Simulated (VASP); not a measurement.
# How the atoms of MoSe₂ vibrate

MoSe₂, hexagonal, space group P6₃/mmc (No. 194). Drawn are three of the zone-centre modes. The arrows give direction and relative size of each atom's displacement. Modes computed with r²SCAN in VASP, at the computed lattice constants.

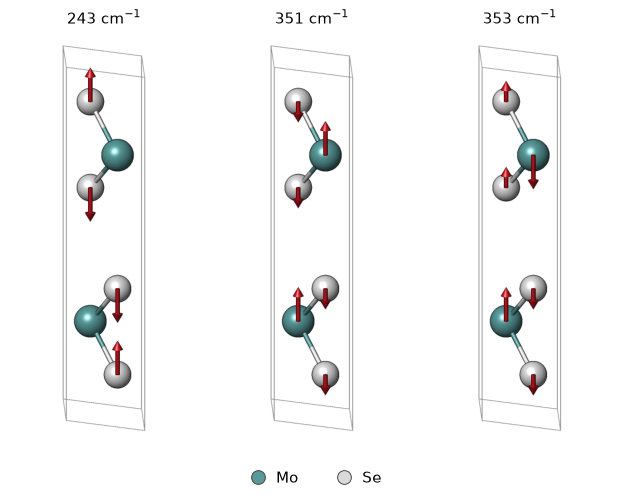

- The mode at 243 cm⁻¹: the Mo atoms stay at rest and the Se atoms move.
- The mode at 351 cm⁻¹: Mo has 62 % of the kinetic energy.
- The mode at 353 cm⁻¹: Mo has 62 % of the kinetic energy.

Its layers are held together partly by dispersion forces, which r²SCAN leaves out, so spacings and soft modes between them are uncertain.

Run time: 11 min on 8 MPI ranks of AMD EPYC 7R43 (Zen 3), shared host (VASP, finite displacements, r2SCAN, MoSe2, 6 atoms, k-mesh 9×9×2, cutoff 450 eV).
